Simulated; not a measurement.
# Single-point calculation, with input and output: CH4

System: CH4.
Method: RHF-CCSD(T), frozen core/def2-TZVPP.

The geometry comes from this level: PBE0-D4/def2-TZVP.

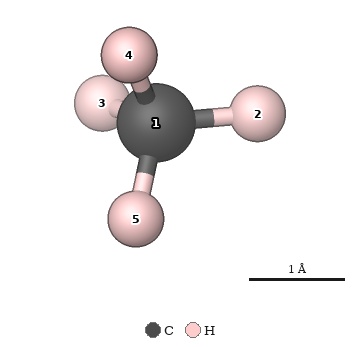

*The input geometry (ball-and-stick view, seen at a tilt; atoms are numbered from 1 in the order of the input).*

Bond lengths as drawn: C–H 1.09 Å.

### The input
```yaml
crystal:
  periodic: [false, false, false]
  atoms:
    - {symbol: C, position_ang: [1.402431, 0.333606, -0.725755]}
    - {symbol: H, position_ang: [1.056388, -0.273410, 0.110479]}
    - {symbol: H, position_ang: [0.543939, 0.747781, -1.253885]}
    - {symbol: H, position_ang: [1.984276, -0.285802, -1.407868]}
    - {symbol: H, position_ang: [2.025228, 1.145829, -0.351714]}
basis:
  gaussian: {orbitals: def2-TZVPP}
correlation: {method: ccsd_t}
```

Run as:
```bash
dft run in.yaml --threads 2 --pin off --events-out ev --progress --plain --max-ram 4352MiB
```

### The program's output
```
Functional definition: HF
  name "HF"
  cite "Fock, Z. Phys. 61, 126 (1930) doi:10.1007/BF01340294"
  parent pbe
  exchange = exact_x
  correlation = 0
482 factors; integrals over basis functions are off by at most 1.1e-3 eV
mean field evaluation 1: about -1093.0917 eV, gradient 2.2e1 eV
mean field evaluation 2: about -1093.0934 eV, gradient 2.2e1 eV
mean field evaluation 4: about -1094.2761 eV, gradient 1.5e0 eV
mean field evaluation 8: about -1094.2875 eV, gradient 1.9e-4 eV
mean field evaluation 16: about -1094.2873 eV, gradient 1.9e-1 eV
mean field -1094.28749741 eV, -40.2143237951 hartree, gradient 9.5e-7 eV, S^2 0.000000; 0 other end points of the search recorded, 0 dependent functions left out
1 core orbitals not correlated: weight in the atoms' cores, before any rotation towards them, 1.000 or more for the frozen orbitals, at most 0.000 for the correlated occupied ones
reference -1094.28749741 eV, -40.2143237951 hartree; 4, 4 occupied and 82, 82 virtual orbitals, 482 factors
second order -5.38056183 eV of doubles, -0.00000000 eV of singles
cycle   1  -5.77371559 eV  change   -3.9e-1 eV  update   4.2e-2
cycle   2  -5.91809614 eV  change   -1.4e-1 eV  update   1.2e-2
cycle   3  -5.93375931 eV  change   -1.6e-2 eV  update   3.5e-3
cycle   4  -5.93352626 eV  change    2.3e-4 eV  update   7.9e-4
cycle   5  -5.93360999 eV  change   -8.4e-5 eV  update   1.7e-4
cycle   6  -5.93361921 eV  change   -9.2e-6 eV  update   3.4e-5
cycle   7  -5.93363177 eV  change   -1.3e-5 eV  update   7.3e-6
cycle   8  -5.93363196 eV  change   -1.9e-7 eV  update   1.3e-6
perturbative correction -0.16939590 eV, -0.0062251846 hartree
Total energy: -1100.39052528 eV, -40.4386059324 hartree
```

### Key numbers

```json
{"quantity": "outcome", "value": "converged"}
{"quantity": "total energy", "value": "−1100.3905 eV"}
{"quantity": "mean-field energy", "value": "−1094.2875 eV"}
{"quantity": "CCSD correlation", "value": "−5.9336 eV"}
{"quantity": "(T) correction", "value": "−0.1694 eV"}
{"quantity": "T1 diagnostic", "value": "0.007"}
{"quantity": "SCF solution under orbital rotations", "value": "stable"}
{"quantity": "hardware", "value": "2 threads of AMD EPYC, 15 GiB of memory available, shared host"}
{"quantity": "peak memory", "value": "0.44 GiB"}
```

Timing: the CCSD(T)/def2-TZVPP run behind this (5 atoms in its input) needed 0.4 s on 2 threads of AMD EPYC 9R45. The machine was shared with other jobs. The program was a development build.
